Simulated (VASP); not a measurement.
# Electron bands of Ta₂C

Ta₂C in the trigonal space group P3̄m1; a = 3.106 Å and c = 4.946 Å. These bands were calculated in VASP with the LDA functional (10 × 10 × 6 k-points). Zero is the Fermi level.

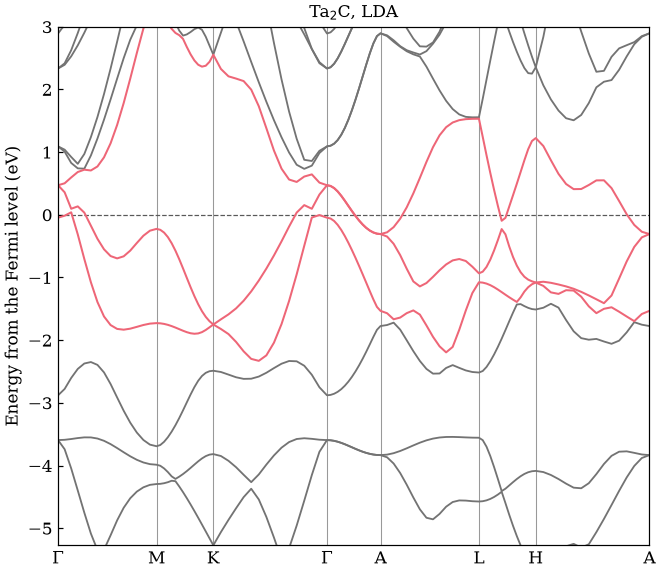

Three bands cross the Fermi level on these lines, so there is no gap. The lowest of them runs from −2.33 eV between K and Γ (about 40 % of the way from K) to 0.04 eV between Γ and M (about 13 % of the way from Γ). Another, higher up, runs from −1.75 eV at K to 0.47 eV at Γ. Spin–orbit coupling is left out; with Ta in the crystal it would split and shift some of these bands, gaps included.

The run (VASP, SCF and bands, LDA, Ta2C, 3 atoms, k-mesh 10×10×6, cutoff 520 eV) took 11 s on 4 MPI ranks of Intel Xeon 6975P-C (Granite Rapids), shared host.
